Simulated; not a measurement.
# Spin-resolved bands of Fe₃Ge

Fe₃Ge, cubic, space group Pm3̄m (No. 221), a = 3.661 Å. Its bands are unfolded onto a lattice whose cell is four times smaller. The run ends with a net moment of 7.8 μB a cell. Taken from an r²SCAN calculation by the program (a plane-wave cutoff of 500 eV and 10 × 10 × 10 k-points). Zero is the Fermi level.

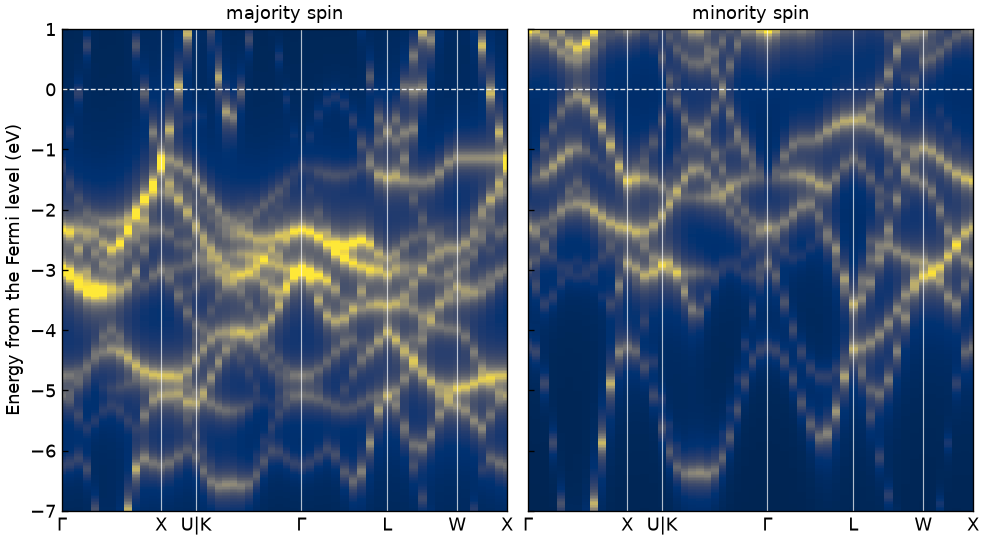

Both spins have states at or near the Fermi level along this path. The state was reached from one start with parallel moments; other magnetic orders weren't compared here. r²SCAN tends to exaggerate moments in metals, and gives one to some in which none is measured. For this picture levels are drawn 200 meV wide (full width at half height); bright means much weight. Whether Fe₃Ge takes this structure at room conditions isn't tested here. Spin–orbit coupling is left out.

Run time: 18 s on 4 threads of Intel Xeon Platinum 8488C (Sapphire Rapids), shared host (SCF, states at listed k-points, bands and DOS, r2SCAN, spin-polarised, Fe3Ge, 4 atoms, k-mesh 10×10×10, cutoff 500 eV, dense mesh 14×14×14).
